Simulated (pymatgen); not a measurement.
# NiSe: X-ray and neutron lines compared

NiSe (space group P4/nmm, No. 129), a = 3.678 Å and c = 5.371 Å (computed by DFT). Both patterns were computed from this one structure by kinematic theory, for Cu Kα₁ radiation (1.5406 Å) and neutrons of 1.594 Å (nuclear scattering alone). The axis d doesn’t depend on the wavelength, so lines of the same planes stand at the same place.

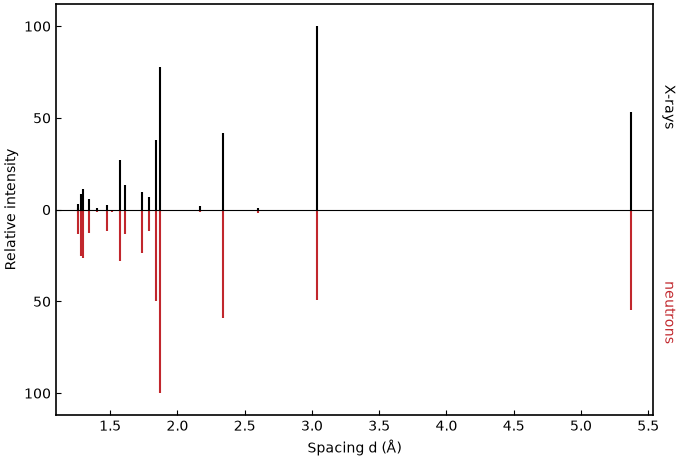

In the range that both cover, (101) (d = 3.034 Å) is the strongest line with X-rays and (112) (d = 1.868 Å) with neutrons. (101) goes from 100 % with X-rays to 49 % with neutrons. X-rays scatter from electrons, so Se with 34 of them outweighs Ni with 28, and the atoms' scattering falls off towards small d. Neutrons scatter from nuclei, without such a fall-off, and with scattering lengths that have nothing to do with the number of electrons: 8.0 fm for Se and 10.3 fm for Ni. The X-ray pattern was computed with the atoms at rest, the neutron pattern with a B factor of 0.5 Å². Both patterns are scaled to their strongest line in the range shown; lines under about 1 % are missing. Whether NiSe takes this structure at room conditions isn't tested here.

Measured cost of the runs behind these results (pymatgen, NiSe), all on 1 thread of Arm Neoverse V1, shared host:

| run | wall time |
| --- | --- |
| X-ray powder pattern | 1.5 s |
| neutron powder pattern | 1.5 s |
